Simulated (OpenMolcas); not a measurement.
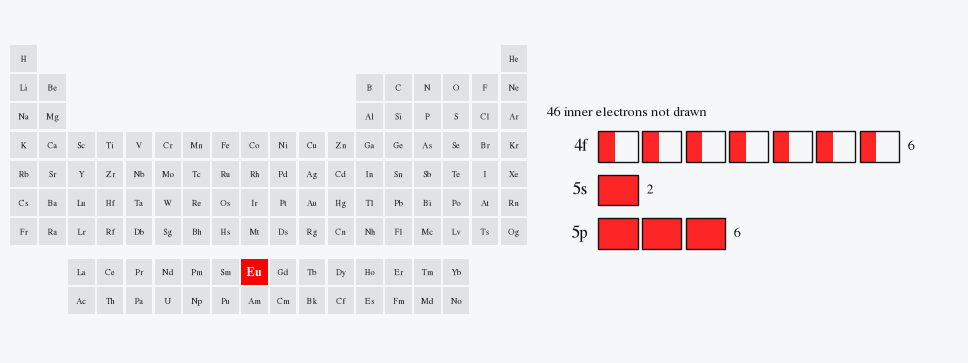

Fig. 1: Left, the place of europium in the periodic table; right, the outer shells of the leading configuration of the lowest level: a box for each of the 2l + 1 orbitals, shaded by the share of the shell that is filled, with the electron count at the right.

# Run report: Eu³⁺, multiconfigurational calculation (part 1 of 2)

- system: Eu³⁺, among 6 point charges of −1.5 e at 2.7 Å, trigonal antiprism (D3d), axial distortion 0.88, whose field is part of the energies.
- method: state-averaged CASSCF, active space 6 electrons in the shell 4f, basis ANO-RCC-VTZP, DKH2 scalar Hamiltonian, spin-orbit coupling by RASSI with atomic mean-field integrals (OpenMolcas)

The input:
```
&GATEWAY
Coord
1

Eu 0.0 0.0 0.0
Basis=ANO-RCC-VTZP
Group=XYZ
NoMove
AngMom=0.0 0.0 0.0
AMFI
XField
3 Angstrom 0
0.000000 2.011759 1.800785 -1.500000
1.742234 -1.005879 1.800785 -1.500000
1.742234 1.005879 -1.800785 -1.500000
&SEWARD
&RASSCF
FileOrb=start.orb
Symmetry=1
Spin=7
nActEl=6 0 0
Inactive=15 12
Ras2=0 7
CIRoot=7 7 1
SDav=7
CIMx=300
Iter=120 100
PrWF=0.3
OrbListing=Nothing
MaxOrb=0
>>> COPY $Project.JobIph JOB001
&RASSCF
FileOrb=start.orb
Symmetry=1
Spin=5
nActEl=6 0 0
Inactive=15 12
Ras2=0 7
CIRoot=140 140 1
SDav=140
CIMx=300
Iter=120 100
PrWF=0.3
OrbListing=Nothing
MaxOrb=0
CIOnly
>>> COPY $Project.JobIph JOB002
&RASSCF
FileOrb=start.orb
Symmetry=1
Spin=3
nActEl=6 0 0
Inactive=15 12
Ras2=0 7
CIRoot=162 162 1
SDav=588
CIMx=300
Iter=120 100
PrWF=0.3
OrbListing=Nothing
MaxOrb=0
CIOnly
>>> COPY $Project.JobIph JOB003
&RASSI
NrOfJobIphs=2 7 77
1 2 3 4 5 6 7
1 2 3 4 5 6 7 8 9 10 11 12 13 14 15 16 17 18 19 20 21 22 23 24 25 26 27
28 29 30 31 32 33 34 35 36 37 38 39 40 41 42 43 44 45 46 47 48 49 50 51
52 53 54 55 56 57 58 59 60 61 62 63 64 65 66 67 68 69 70 71 72 73 74 75
76 77
IphNames
JOB001
JOB002
EJob
SpinOrbit
DIPRint=1.0
SOCoupling=1000.0
Subsets=2
Property=9
'ANGMOM' 1 'ANGMOM' 2 'ANGMOM' 3 'MLTPL  1' 1 'MLTPL  1' 2 'MLTPL  1' 3
'AMFI' 1 'AMFI' 2 'AMFI' 3
SOProperty=3
'ANGMOM' 1 'ANGMOM' 2 'ANGMOM' 3
```

The file start.orb holds starting orbitals from an earlier step. A driver script formed the levels outside the program, from RASSI's spin-orbit matrix and the active-space energies, averaged over the components of each term or state.

Command:
```bash
OMP_NUM_THREADS=1 MOLCAS_MEM=2252 MOLCAS_PROJECT=a pymolcas a.inp > a.log  # once for each step of the input, in one work folder
```

The program's output (extracts):
```
--- SEWARD ---
Basis set label: EU.ANO-RCC...8S7P5D3F2G1H.

      Electronic valence basis set:
      ------------------
      Associated Effective Charge  63.000000 au
      Associated Actual Charge     63.000000 au
      Nuclear Model: Point charge

      Shell  nPrim  nBasis  Cartesian Spherical Contaminant
         s      25       8        X
         p      22       7        X
         d      15       5                 X
         f      11       3                 X
         g       4       2                 X
         h       2       1                 X
                  Relativistic Douglas-Kroll-Hess integrals:
                    - DKH order of Hamiltonian: 2
                    - DKH order of Properties : 0
                  Atomic mean-field integrals
--- RASSCF ---
Wave function specifications:
      -----------------------------

      Number of closed shell electrons          54
      Number of electrons in active shells       6
      Max number of holes in RAS1 space          0
      Max nr of electrons in RAS3 space          0
      Number of inactive orbitals               27
      Number of active orbitals                  7
      Number of secondary orbitals              70
      Spin quantum number                      3.0
      State symmetry                             1
Orbital specifications:
      -----------------------

      Symmetry species                           1   2
                                                ag  au
      Frozen orbitals                            0   0
      Inactive orbitals                         15  12
      Active orbitals                            0   7
      RAS1 orbitals                              0   0
      RAS2 orbitals                              0   7
      RAS3 orbitals                              0   0
      Secondary orbitals                        36  34
      Deleted orbitals                           0   0
      Number of basis functions                 51  53
      Number of CSFs                             7
      Number of root(s) required                 7
      Iter CI   SX   CI       RASSCF       Energy    max ROT     max BLB   max BLB  Level Ln srch  Step   QN
          iter iter root      energy       change     param      element    value   shift minimum  type update
 Nr of preliminary CI iterations:   1
      Total energies have been shifted. Add               -10000.00 au
        1   1   12    0  -838.65915045    0.00E+00  -8.55E-02   12  25 2 -3.06E-01*  0.00   0.00    SX    NO
        2   1   14    0  -838.75514009   -9.60E-02*  7.54E-02   15  18 1  1.78E-01*  0.29   0.00    SX    NO
        3   1   14    0  -838.78778228   -3.26E-02* -6.27E-02    8  24 2  1.31E-01*  0.00   0.00    SX    NO
        4   1   14    0  -838.79627536   -8.49E-03*  5.68E-02   15  18 1  1.12E-01*  0.23   0.00    SX    NO
        5   1   14    0  -838.80652714   -1.03E-02* -2.23E-02   15  18 1 -8.93E-02*  0.00   0.55    LS   YES
        6   1   13    0  -838.82627619   -1.97E-02* -3.31E-03    8  24 2  1.25E-02*  0.08   1.14    QN   YES
        7   1   10    0  -838.82656507   -2.89E-04* -1.56E-03   17  20 2  4.89E-04*  0.09   1.00    QN   YES
        8   1    9    0  -838.82656517   -9.98E-08*  1.64E-03   17  20 2 -5.14E-04*  0.09   0.51    SX   YES
        9   1    9    0  -838.82656498    1.92E-07*  1.23E-03   15  21 2  5.52E-04*  0.09   0.49    SX   YES
       10   1    8    0  -838.82656680   -1.82E-06*  3.85E-04   15  21 2 -2.49E-04*  0.09   0.69    QN   YES
       11   1    5    0  -838.82656725   -4.51E-07*  3.99E-05   13  22 2  1.63E-05   0.09   1.00    QN   YES
       12   1    5    0  -838.82656725   -2.02E-10  -1.83E-05   13  22 2 -1.37E-05   0.09   0.56    QN   YES
      Convergence after 12 iterations
       13   1    5    0  -838.82656725   -3.62E-10  -1.83E-05   13  36 2 -3.29E-07   0.09   0.56    QN   YES
      Natural orbitals and occupation numbers for root  1
      sym 2:   1.000000   1.000000   1.000000  -0.000000   1.000000   1.000000   1.000000
      Natural orbitals and occupation numbers for root  2
      sym 2:   1.000000   1.000000   1.000000   1.000000   0.000000   1.000000   1.000000
      Natural orbitals and occupation numbers for root  3
      sym 2:   1.000000   1.000000   1.000000   1.000000   1.000000  -0.000000   1.000000
::    RASSCF root number  1 Total energy: -10838.82815079
::    RASSCF root number  2 Total energy: -10838.82799666
::    RASSCF root number  3 Total energy: -10838.82799666
::    RASSCF root number  4 Total energy: -10838.82690080
::    RASSCF root number  5 Total energy: -10838.82690080
::    RASSCF root number  6 Total energy: -10838.82402929
::    RASSCF root number  7 Total energy: -10838.82399577
--- RASSCF ---
Wave function specifications:
      -----------------------------

      Number of closed shell electrons          54
      Number of electrons in active shells       6
      Max number of holes in RAS1 space          0
      Max nr of electrons in RAS3 space          0
      Number of inactive orbitals               27
      Number of active orbitals                  7
      Number of secondary orbitals              70
      Spin quantum number                      2.0
      State symmetry                             1
Orbital specifications:
      -----------------------

      Symmetry species                           1   2
                                                ag  au
      Frozen orbitals                            0   0
      Inactive orbitals                         15  12
      Active orbitals                            0   7
      RAS1 orbitals                              0   0
      RAS2 orbitals                              0   7
      RAS3 orbitals                              0   0
      Secondary orbitals                        36  34
      Deleted orbitals                           0   0
      Number of basis functions                 51  53
      Number of CSFs                           140
      Number of root(s) required               140
      Iter CI   SX   CI       RASSCF       Energy    max ROT     max BLB   max BLB  Level Ln srch  Step   QN
          iter iter root      energy       change     param      element    value   shift minimum  type update
 Nr of preliminary CI iterations:   1
        1   1    0    0-10838.60359559    0.00E+00   0.00E+00   19  35 2 -1.79E-02*  0.00   0.00    SX    NO
      Natural orbitals and occupation numbers for root  1
      sym 2:   0.954466   0.813639   0.828274   0.806767   0.828274   0.813639   0.954941
      Natural orbitals and occupation numbers for root  2
      sym 2:   0.925294   0.882273   0.908390   0.790120   0.763817   0.818098   0.912007
      Natural orbitals and occupation numbers for root  3
      sym 2:   0.893949   0.931578   0.763492   0.793186   0.819911   0.921327   0.876557
::    RASSCF root number  1 Total energy: -10838.71673353
::    RASSCF root number  2 Total energy: -10838.71637703
::    RASSCF root number  3 Total energy: -10838.71637703
::    RASSCF root number  4 Total energy: -10838.71572703
::    RASSCF root number  5 Total energy: -10838.71572703
::    RASSCF root number  6 Total energy: -10838.70101421
::    RASSCF root number  7 Total energy: -10838.70101421
::    RASSCF root number  8 Total energy: -10838.70077363
::    RASSCF root number  9 Total energy: -10838.70074356
::    RASSCF root number 10 Total energy: -10838.70074356
::    RASSCF root number 11 Total energy: -10838.70057256
::    RASSCF root number 12 Total energy: -10838.70057256
::    RASSCF root number 13 Total energy: -10838.70052413
::    RASSCF root number 14 Total energy: -10838.70037136
::    RASSCF root number 15 Total energy: -10838.70037136
::    RASSCF root number 16 Total energy: -10838.70026841
::    RASSCF root number 17 Total energy: -10838.69972953
::    RASSCF root number 18 Total energy: -10838.69972953
::    RASSCF root number 19 Total energy: -10838.69972525
::    RASSCF root number 20 Total energy: -10838.69968094
::    RASSCF root number 21 Total energy: -10838.69968094
::    RASSCF root number 22 Total energy: -10838.69965456
::    RASSCF root number 23 Total energy: -10838.69516086
::    RASSCF root number 24 Total energy: -10838.69509521
::    RASSCF root number 25 Total energy: -10838.69509521
::    RASSCF root number 26 Total energy: -10838.69488697
::    RASSCF root number 27 Total energy: -10838.69488697
::    RASSCF root number 28 Total energy: -10838.69445603
::    RASSCF root number 29 Total energy: -10838.69437608
::    RASSCF root number 30 Total energy: -10838.69327248
--- RASSCF ---
Wave function specifications:
      -----------------------------

      Number of closed shell electrons          54
      Number of electrons in active shells       6
      Max number of holes in RAS1 space          0
      Max nr of electrons in RAS3 space          0
      Number of inactive orbitals               27
      Number of active orbitals                  7
      Number of secondary orbitals              70
      Spin quantum number                      1.0
      State symmetry                             1
Orbital specifications:
      -----------------------

      Symmetry species                           1   2
                                                ag  au
      Frozen orbitals                            0   0
      Inactive orbitals                         15  12
      Active orbitals                            0   7
      RAS1 orbitals                              0   0
      RAS2 orbitals                              0   7
      RAS3 orbitals                              0   0
      Secondary orbitals                        36  34
      Deleted orbitals                           0   0
      Number of basis functions                 51  53
      Number of CSFs                           588
      Number of root(s) required               162
      Iter CI   SX   CI       RASSCF       Energy    max ROT     max BLB   max BLB  Level Ln srch  Step   QN
          iter iter root      energy       change     param      element    value   shift minimum  type update
 Nr of preliminary CI iterations:   1
        1   1    0    0-10838.59613468    0.00E+00   0.00E+00   19  35 2 -2.05E-02*  0.00   0.00    SX    NO
      Natural orbitals and occupation numbers for root  1
      sym 2:   0.875869   0.862470   0.862470   0.839811   0.838746   0.838746   0.881887
      Natural orbitals and occupation numbers for root  2
      sym 2:   0.866075   0.843385   0.861759   0.855166   0.864261   0.836832   0.872522
      Natural orbitals and occupation numbers for root  3
      sym 2:   0.866206   0.860834   0.864670   0.855951   0.837195   0.842709   0.872436
::    RASSCF root number  1 Total energy: -10838.62297143
::    RASSCF root number  2 Total energy: -10838.62296130
::    RASSCF root number  3 Total energy: -10838.62296130
::    RASSCF root number  4 Total energy: -10838.61890996
::    RASSCF root number  5 Total energy: -10838.61890996
::    RASSCF root number  6 Total energy: -10838.61857647
::    RASSCF root number  7 Total energy: -10838.61857647
::    RASSCF root number  8 Total energy: -10838.61826986
::    RASSCF root number  9 Total energy: -10838.61826986
::    RASSCF root number 10 Total energy: -10838.61797697
::    RASSCF root number 11 Total energy: -10838.61797697
::    RASSCF root number 12 Total energy: -10838.61770437
::    RASSCF root number 13 Total energy: -10838.61770437
::    RASSCF root number 14 Total energy: -10838.61744738
::    RASSCF root number 15 Total energy: -10838.61744610
::    RASSCF root number 16 Total energy: -10838.61720160
::    RASSCF root number 17 Total energy: -10838.61720160
::    RASSCF root number 18 Total energy: -10838.61697644
::    RASSCF root number 19 Total energy: -10838.61697644
::    RASSCF root number 20 Total energy: -10838.61681829
::    RASSCF root number 21 Total energy: -10838.61673044
::    RASSCF root number 22 Total energy: -10838.61661732
::    RASSCF root number 23 Total energy: -10838.61661732
::    RASSCF root number 24 Total energy: -10838.61652432
::    RASSCF root number 25 Total energy: -10838.61652432
::    RASSCF root number 26 Total energy: -10838.61649221
::    RASSCF root number 27 Total energy: -10838.61361617
::    RASSCF root number 28 Total energy: -10838.61361599
::    RASSCF root number 29 Total energy: -10838.61334441
::    RASSCF root number 30 Total energy: -10838.61334441
```

(Continued in part 2.) Outcome of the run: converged.

The OpenMolcas run behind this needed 57 s of wall time on one thread of Arm Neoverse V2. The host was shared, so the time is rough.
